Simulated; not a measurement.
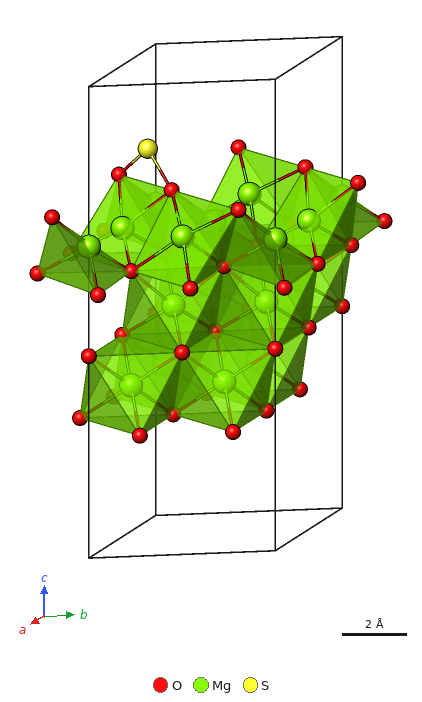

*The input geometry (polyhedral view of the cell of the calculation, with the vacuum cut short, seen slightly off an axis; polyhedra are completed across the faces of the cell). An atom can appear more than once, as a periodic image.*

# Single-point calculation, with input and output: Mg₁₂SO₁₄ (part 1 of 2)

System: Mg₁₂SO₁₄ (slab, 27 atoms in the cell).
Method: DFT PBE+D3(BJ), scalar-relativistic, plane waves, PAW, no spin polarisation.

The structure derives from an entry of the Crystallography Open Database. It belongs to a series of runs on one base structure; here: the whole at its places in the relaxed adsorbed structure. Figures and captions count atoms from 1; the log counts them from 0 in places.

The input
```yaml
crystal:
  lattice:
    - [5.9506164706, 0.0, 0.0]
    - [-2.9753082353, 5.1533850317, 0.0]
    - [0.0, 0.0, 24.0733225033]
  atoms:
    - { symbol: O, position: [0.1666666667, 0.3333333333, 0.332318067] }
    - { symbol: O, position: [0.1666666667, 0.8333333333, 0.332318067] }
    - { symbol: O, position: [0.6666666667, 0.3333333333, 0.332318067] }
    - { symbol: O, position: [0.6666666667, 0.8333333333, 0.332318067] }
    - { symbol: Mg, position: [0.3333333333, 0.1666666667, 0.3827749368] }
    - { symbol: Mg, position: [0.3333333333, 0.6666666667, 0.3827749368] }
    - { symbol: Mg, position: [0.8333333333, 0.1666666667, 0.3827749368] }
    - { symbol: Mg, position: [0.8333333333, 0.6666666667, 0.3827749368] }
    - { symbol: O, position: [0.5, 0.5, 0.4332318067] }
    - { symbol: O, position: [0.5, 0.0, 0.4332318067] }
    - { symbol: O, position: [0.0, 0.5, 0.4332318067] }
    - { symbol: O, position: [0.0, 0.0, 0.4332318067] }
    - { symbol: Mg, position: [0.6677090691, 0.3347586928, 0.4795585891] }
    - { symbol: Mg, position: [0.6673496594, 0.8326528092, 0.4793844186] }
    - { symbol: Mg, position: [0.1662213122, 0.3337793696, 0.4801071279] }
    - { symbol: Mg, position: [0.165242085, 0.8322909131, 0.47955871] }
    - { symbol: O, position: [0.834606493, 0.665404436, 0.5386293019] }
    - { symbol: O, position: [0.8364068432, 0.1684219048, 0.5368359605] }
    - { symbol: O, position: [0.3315828321, 0.6636006686, 0.5368361748] }
    - { symbol: O, position: [0.3319385703, 0.1680593533, 0.5330780669] }
    - { symbol: Mg, position: [-0.0027216406, 0.5027233483, 0.5894350094] }
    - { symbol: Mg, position: [0.0068945881, 0.0034277615, 0.5813726521] }
    - { symbol: Mg, position: [0.4965777851, 0.4931142946, 0.5813715926] }
    - { symbol: Mg, position: [0.4992760879, 0.000732032, 0.5773625974] }
    - { symbol: O, position: [0.1884169832, 0.8705944162, 0.6327006227] }
    - { symbol: S, position: [0.3992783999, 1.1007335543, 0.6774165369] }
    - { symbol: O, position: [0.6294166662, 1.311603952, 0.6326993127] }
basis:
  ecutwfc: 420
kpoints:
  mp_grid: { grid: [3, 3, 1] }
hamiltonian:
  xc: pbe
  dispersion: d3bj
scf:
  occupations: { method: gaussian, width: 0.05 }
output:
  forces: true
  eigenvalues: true
  write_density: true
  volumetric_format: npy
efield:
  axis: 3
  dipole_correction: true
  ramp_width: 0.04
```

Machine: 4 threads of Arm Neoverse V2, 24 GiB of memory available, shared host.

Launch command:
```bash
dft run input.yaml --threads 4 --pin off --max-ram 10240MiB --backend cpu --events-out ev --progress --plain --runs-dir out
```

What the program printed
```
Warning: the atoms were moved onto the symmetric positions of the space group found under crystal.symmetry.tolerance 1.0e-5 (fractional; no operation is sought that the atoms, as they stand in a round, miss by more than twice it, and no atom is moved by as much as it), and the run uses the moved positions. Before a round's move an operation carried an atom to 9.57e-5 Å from where it should land, the largest such distance. Atom 24 (counting from 0) moved farthest, by 4.78e-5 Å; the longest move in fractions of the cell, of whichever atom, is 0.95 of the tolerance, in 1 round. To run the atoms as typed, lower crystal.symmetry.tolerance until the operations that they miss are no longer found, or set crystal.symmetry.detect: false (a key that needs symmetry detection or time reversal refuses this as the deck is read). The positions used, in the order of the run's atom list: position: [0.16666839337407408, 0.3333350599740741, 0.332318067]; position: [0.16666839337407408, 0.8333350599740741, 0.332318067]; position: [0.666668393374074, 0.3333350599740741, 0.332318067]; position: [0.666668393374074, 0.8333350599740741, 0.332318067]; position: [0.3333350599740741, 0.16666839337407408, 0.3827749368]; position: [0.3333350599740741, 0.666668393374074, 0.3827749368]; position: [0.8333350599740741, 0.16666839337407408, 0.3827749368]; position: [0.8333350599740741, 0.666668393374074, 0.3827749368]; position: [0.500001726674074, 0.500001726674074, 0.4332318067]; position: [0.500001726674074, 1.7266740740749354e-6, 0.4332318067]; position: [1.726674074073781e-6, 0.500001726674074, 0.4332318067]; position: [1.726674074073781e-6, 1.7266740740749354e-6, 0.4332318067]; position: [0.6677108046740741, 0.33476003057407405, 0.47955864955]; position: [0.6673501517740741, 0.832653301574074, 0.4793844186]; position: [0.16622269797407407, 0.33378075537407403, 0.4801071279]; position: [0.16524342277407408, 0.832292648674074, 0.47955864955]; position: [0.8346027551740741, 0.6654006981740741, 0.5386293019]; position: [0.8364048139740741, 0.16842126302407406, 0.53683606765]; position: [0.3315821903240741, 0.663598639374074, 0.53683606765]; position: [0.3319413351740741, 0.16806211817407407, 0.5330780669]; position: [-0.0027207677759259084, 0.5027242211240741, 0.5894350094]; position: [0.0068918734240740725, 0.003426714874074074, 0.58137212235]; position: [0.4965767384740741, 0.49311157992407406, 0.58137212235]; position: [0.4992737546240741, 0.0007296987240740756, 0.5773625974]; position: [0.18840824227407407, 0.8705906016740741, 0.6326999677]; position: [0.399274149474074, 1.1007293038740742, 0.6774165369]; position: [0.6294128516740741, 1.311595211074074, 0.6326999677]; The lattice was moved too: crystal.lattice keeps the space group found at crystal.symmetry.tolerance 1.0e-5 only nearly: the operation that it misses by the most changes a squared length by the fraction 5.95e-12. The run uses the lattice that is a stretch of the typed one, with no rotation, onto the one that keeps every operation to a double's rounding (on a very oblique basis the stretch itself rounds by more); the deck's lattice vector that moved farthest moved by 8.85e-12 Å. To run the lattice as typed, set crystal.symmetry.detect: false, as for the atoms. crystal.lattice made exact, in Å and degrees: [[5.950616470592337, -4.4241871883151525e-12, 0.0], [-2.9753082353, 5.153385031708848, 0.0], [0.0, 0.0, 24.0733225033]]. Pasted over the deck's crystal.lattice, beside positions in fractional coordinates, it runs the same cell (given as lengths and angles, that cell in the form's own orientation, a rigid turn of the misfit's size from the one run here, for which a checkpoint.post_process_only pass over this run's state can be refused: where this run relaxes nothing, give such a pass this deck's own crystal.lattice, as typed; behind a relaxation, as crystal.lattice, the state's own cell, identity.cell in its checkpoint.json), and a matrix so pasted ends this notice, except on a very skew basis of the lattice, where the rounding of the pasted numbers themselves can read as a misfit: the cell is then moved again, and that move is told again. The lattice as run is in this notice's lattice.as_run_ang field (Run.prep()["deck_notices"] in Python, the deck_notice line of an events file, deck_notices of dft run --dry-run=json, or deck_notices in record.json in the deck's checkpoint.write directory).
Engine: dft, aarch64-unknown-linux-gnu
Pseudopotentials: kind: paw
Pseudopotential: O, paw, valence charge 6, recommended cutoff 420 eV (normal), O.paw
Pseudopotential: Mg, paw, valence charge 10, recommended cutoff 420 eV (normal), Mg.paw
Pseudopotential: S, paw, valence charge 6, recommended cutoff 420 eV (normal), S.paw
Functional definition: PBE
  parameter kappa = 0.804
  parameter beta = 0.06672455060314922
  exchange = pbe_x(kappa = kappa, mu = beta*pi^2/3)
  correlation = pbe_c(beta = beta)
Crystal: 27 atoms, lattice volume = 738.228 Å³
Basis set: ecut = 420 eV, 14349 PW (Γ), exchange–correlation on 80×80×324 points (8 copies of the dense FFT grid, shifted against one another)
Bands: 132, of which v1, the nominal top of the filled ones, is band 105 counted from 1 (104 counted from 0)
Symmetry: 2 space group operations
Space group: Cm (ITA 8), of the structure as read, at distance tolerance 9.0e-5 Å
k-points: 4 of 9 (time reversal used)
Non-local potential: O, projectors of the file, l = 0: 2, l = 1: 2, l = 2: 1
Non-local potential: Mg, projectors of the file, l = 0: 3, l = 1: 2, l = 2: 1
Non-local potential: S, projectors of the file, l = 0: 2, l = 1: 2, l = 2: 2
PAW form: soft (Blöchl's): semilocal exchange-correlation on the pseudo side does not see the compensation charge
PAW one-centre angular grid: O, 110 points (default); XC on 64 Gauss nodes
PAW one-centre angular grid: Mg, 110 points (default); XC on 64 Gauss nodes
PAW one-centre angular grid: S, 110 points (default); XC on 64 Gauss nodes
Initial density: superposition of atomic densities (neutral atoms: chi_scale 0, normalization atom), corrected by the library's trained network
Initial wavefunctions: pseudopotential atomic-orbital guess
Functional: x = pbe(κ = 0.804, μ = 0.2195149727645171), c = pbe(β = 0.06672455060314922)
SCF iter   1: F=—  HF=-31953.748140 eV  |F-HF|=—  |Δ(HF+E_count)|=         —  Δρ=1.97e-2  dr2=3.58e1  ethr=1.77e-3  p=0.767 e·Å  D=1.88e-1 V/Å  ΔV_dip=-4.53 eV  dr2_dipole=1.63e1  V_vac-E_F(+/−)=5.20/9.73 eV  ⟨swp⟩=8.8  Hψ=2548  notcnv=0  defer=71
efield: sawtooth ramp at fractional position 0.9849 (placed from the atoms, in the widest stretch of the axis that holds none; the zero of the levels goes with the place), width 0.0400; the density the first Hamiltonian is built on has a dipole p = 0.767 e·Å; the dipole correction subtracts the counter field D = 1.88e-1 V/Å, which shifts the + side's vacuum level by -4.53 eV against the − side's; the planar-averaged density in the ramp window peaks in size at 2.0e-5 e/Å³
preconditioner: auto → LDOS  [insulator: Δε(μ)=0.136 eV  Ē_g=13.639 eV  σ=0.050 eV  W_gap=0.70  n_scr=136 (ndim 8)  ℏωp=14.6 eV  f_vac=0.586  D(μ)=9.01/eV (n_scr^D=52)  ε∞_Penn≈2.1  β→1.0]
SCF iter   2: F=—  HF=-31955.502115 eV  |F-HF|=—  |Δ(HF+E_count)|=    1.75e0  Δρ=3.48e-2  dr2=6.87e1  ethr=1.77e-3  p=1.082 e·Å  D=2.65e-1 V/Å  ΔV_dip=-6.38 eV  dr2_dipole=2.22e1  V_vac-E_F(+/−)=3.79/10.17 eV  ⟨swp⟩=2.8  Hψ=805  notcnv=0  defer=89
SCF iter   3: F=—  HF=-31953.780725 eV  |F-HF|=—  |Δ(HF+E_count)|=    1.72e0  Δρ=3.03e-2  dr2=5.84e1  ethr=1.77e-3  p=1.095 e·Å  D=2.68e-1 V/Å  ΔV_dip=-6.46 eV  dr2_dipole=2.11e1  V_vac-E_F(+/−)=3.71/10.17 eV  ⟨swp⟩=2.8  Hψ=717  notcnv=0  defer=82
SCF iter   4: F=—  HF=-31952.324890 eV  |F-HF|=—  |Δ(HF+E_count)|=    1.46e0  Δρ=1.20e-2  dr2=1.21e1  ethr=1.77e-3  p=0.938 e·Å  D=2.30e-1 V/Å  ΔV_dip=-5.53 eV  dr2_dipole=5.39e0  V_vac-E_F(+/−)=4.36/9.90 eV  ⟨swp⟩=3.0  Hψ=784  notcnv=0  defer=78
SCF iter   5: F=—  HF=-31952.221880 eV  |F-HF|=—  |Δ(HF+E_count)|=   1.03e-1  Δρ=3.82e-3  dr2=3.39e-1  ethr=1.77e-3  p=1.004 e·Å  D=2.46e-1 V/Å  ΔV_dip=-5.92 eV  dr2_dipole=1.11e-1  V_vac-E_F(+/−)=4.09/10.01 eV  ⟨swp⟩=2.0  Hψ=614  notcnv=0  defer=76
SCF iter   6: F=—  HF=-31952.210514 eV  |F-HF|=—  |Δ(HF+E_count)|=   1.14e-2  Δρ=1.14e-3  dr2=7.85e-3  ethr=1.61e-4  p=1.006 e·Å  D=2.47e-1 V/Å  ΔV_dip=-5.94 eV  dr2_dipole=2.16e-4  V_vac-E_F(+/−)=4.10/10.03 eV  ⟨swp⟩=2.0  Hψ=635  notcnv=0  defer=84
SCF iter   7: F=—  HF=-31952.212506 eV  |F-HF|=—  |Δ(HF+E_count)|=   1.99e-3  Δρ=2.09e-3  dr2=1.80e-1  ethr=3.74e-6  p=1.018 e·Å  D=2.49e-1 V/Å  ΔV_dip=-6.01 eV  dr2_dipole=6.88e-2  V_vac-E_F(+/−)=4.06/10.07 eV  ⟨swp⟩=2.0  Hψ=628  notcnv=0  defer=84
SCF iter   8: F=—  HF=-31952.212431 eV  |F-HF|=—  |Δ(HF+E_count)|=   7.53e-5  Δρ=1.80e-3  dr2=1.57e-1  ethr=3.74e-6  p=1.020 e·Å  D=2.50e-1 V/Å  ΔV_dip=-6.02 eV  dr2_dipole=6.14e-2  V_vac-E_F(+/−)=4.06/10.08 eV  ⟨swp⟩=1.5  Hψ=446  notcnv=0  defer=84
SCF iter   9: F=—  HF=-31952.212181 eV  |F-HF|=—  |Δ(HF+E_count)|=   2.50e-4  Δρ=1.49e-3  dr2=1.22e-1  ethr=3.74e-6  p=1.021 e·Å  D=2.50e-1 V/Å  ΔV_dip=-6.03 eV  dr2_dipole=4.80e-2  V_vac-E_F(+/−)=4.06/10.09 eV  ⟨swp⟩=1.0  Hψ=444  notcnv=0  defer=84
SCF iter  10: F=—  HF=-31952.211242 eV  |F-HF|=—  |Δ(HF+E_count)|=   9.39e-4  Δρ=7.64e-4  dr2=4.33e-2  ethr=3.74e-6  p=1.017 e·Å  D=2.49e-1 V/Å  ΔV_dip=-6.00 eV  dr2_dipole=1.89e-2  V_vac-E_F(+/−)=4.08/10.08 eV  ⟨swp⟩=2.0  Hψ=467  notcnv=0  defer=84
SCF iter  11: F=—  HF=-31952.210909 eV  |F-HF|=—  |Δ(HF+E_count)|=   3.33e-4  Δρ=1.82e-4  dr2=2.67e-3  ethr=3.74e-6  p=1.020 e·Å  D=2.50e-1 V/Å  ΔV_dip=-6.02 eV  dr2_dipole=1.13e-3  V_vac-E_F(+/−)=4.07/10.09 eV  ⟨swp⟩=1.0  Hψ=444  notcnv=0  defer=84
SCF iter  12: F=—  HF=-31952.210915 eV  |F-HF|=—  |Δ(HF+E_count)|=   6.01e-6  Δρ=6.82e-5  dr2=2.30e-4  ethr=1.27e-6  p=1.020 e·Å  D=2.50e-1 V/Å  ΔV_dip=-6.02 eV  dr2_dipole=8.53e-5  V_vac-E_F(+/−)=4.06/10.09 eV  ⟨swp⟩=1.8  Hψ=499  notcnv=0  defer=84
SCF iter  13: F=—  HF=-31952.210939 eV  |F-HF|=—  |Δ(HF+E_count)|=   2.38e-5  Δρ=4.02e-5  dr2=3.43e-5  ethr=1.10e-7  p=1.021 e·Å  D=2.50e-1 V/Å  ΔV_dip=-6.02 eV  dr2_dipole=9.60e-6  V_vac-E_F(+/−)=4.06/10.09 eV  ⟨swp⟩=2.0  Hψ=642  notcnv=0  defer=84
SCF iter  14: F=—  HF=-31952.211444 eV  |F-HF|=—  |Δ(HF+E_count)|=   5.05e-4  Δρ=1.99e-5  dr2=6.07e-6  ethr=1.64e-8  p=1.020 e·Å  D=2.50e-1 V/Å  ΔV_dip=-6.02 eV  dr2_dipole=1.02e-6  V_vac-E_F(+/−)=4.06/10.08 eV  ⟨swp⟩=1.8  Hψ=488  notcnv=0  defer=84
SCF iter  15: F=—  HF=-31952.211447 eV  |F-HF|=—  |Δ(HF+E_count)|=   2.91e-6  Δρ=8.90e-6  dr2=8.71e-7  ethr=2.89e-9  p=1.020 e·Å  D=2.50e-1 V/Å  ΔV_dip=-6.02 eV  dr2_dipole=3.97e-8  V_vac-E_F(+/−)=4.06/10.08 eV  ⟨swp⟩=2.0  Hψ=597  notcnv=0  defer=84
SCF iter  16: F=—  HF=-31952.211447 eV  |F-HF|=—  |Δ(HF+E_count)|=   7.96e-7  Δρ=6.47e-6  dr2=4.77e-7  ethr=4.15e-10  p=1.020 e·Å  D=2.50e-1 V/Å  ΔV_dip=-6.02 eV  dr2_dipole=9.73e-8  V_vac-E_F(+/−)=4.06/10.08 eV  ⟨swp⟩=2.2  Hψ=726  notcnv=0  defer=84
SCF iter  17: F=—  HF=-31952.211448 eV  |F-HF|=—  |Δ(HF+E_count)|=   3.47e-7  Δρ=4.40e-6  dr2=1.02e-7  ethr=2.27e-10  p=1.020 e·Å  D=2.50e-1 V/Å  ΔV_dip=-6.02 eV  dr2_dipole=1.13e-10  V_vac-E_F(+/−)=4.06/10.08 eV  ⟨swp⟩=1.8  Hψ=470  notcnv=0  defer=84
SCF iter  18: F=-31952.211448 eV  HF=-31952.211448 eV  |F-HF|=1.45e-7  |Δ(HF+E_count)|=   1.82e-7  Δρ=2.28e-6  dr2=5.30e-8  ethr=4.76e-11  p=1.020 e·Å  D=2.50e-1 V/Å  ΔV_dip=-6.02 eV  dr2_dipole=7.69e-9  V_vac-E_F(+/−)=4.06/10.08 eV  ⟨swp⟩=24.2  Hψ=3366  notcnv=0
SCF 1 converged in 18 iterations: F = -31952.211448 eV  dr2 = 5.30e-8
  greatest PAW one-centre occupation: 1.000 electrons in one spin orbital (limit 2), on the Mg atom at site 23 (counted from 0), in its partial waves of l = 0
```

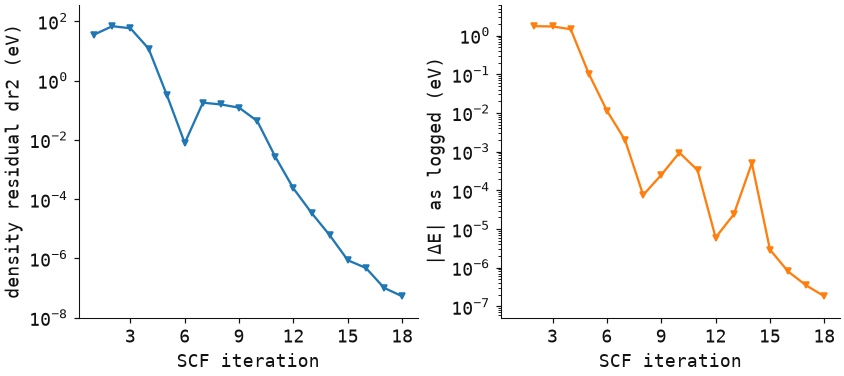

*Convergence of the self-consistent field: density residual dr2 and size of the energy change against the SCF iteration.*

The residual comes down, with one marked jump up, by a factor of about 25, at step 7.

```
SCF converged after 18 iterations
Free energy (F): -31952.211448 eV
Harris-Foulkes:  -31952.211448 eV  (|F-HF|=1.45e-7)
Internal energy: -31952.184685 eV  (E = F + TS)
E sigma→0 (E₀):  -31952.198066 eV
Entropy (-TS):   -0.026763 eV (-0.991 meV/atom)
Fermi energy:    -0.980620 eV
Dipole field:    D = 0.250025 V/Å  (p = 1.020031 e·Å, saw-weighted, corrected)
Work function:   Φ+ = 4.0645 eV   Φ− = 10.0834 eV
Levels:          The Fermi level and band energies are counted from a zero that moves with the ramp; work functions are not
--- Per-component energies (eV) ---
  E_band       = -5831.374754
  E_kinetic    = 3498.627132
  E_local      = -250228.366676  (includes V_loc(G=0)·N_el)
  E_nonlocal   = 1842.583967
  E_hartree    = 120860.370135
  E_xc         = -1493.956691
  E_vxc        = -1875.490947  (∫ρ·V_xc dr)
  E_paw        = -6312.290652  (= ΣΔE_a)
  E_vpaw       = -821.822591  (= ΣTr[D̂ρ^β])
  E_aug_tail   = 0.034208  (compensation charges beyond the density's cutoff)
  E_efield     = 0.127517  (sawtooth field / dipole correction)
  E_vefield    = 32.319491  (∫n·V_field dr)
  E_ewald      = 99886.252731
  E_disp       = -5.566355  (pairwise vdW)
  E_smearing   = -0.026763  (= −TS)
  E_closure    = -0.000000  (closes the sum)
  Σ components = -31952.211448   (vs F -31952.211448, Δ=0.00e0)
```

Run time: the PBE+D3(BJ) single point behind this (27 atoms in its input) took 20 s of wall time on 4 threads of Arm Neoverse V2. The machine was shared with other jobs. The program was a development build.
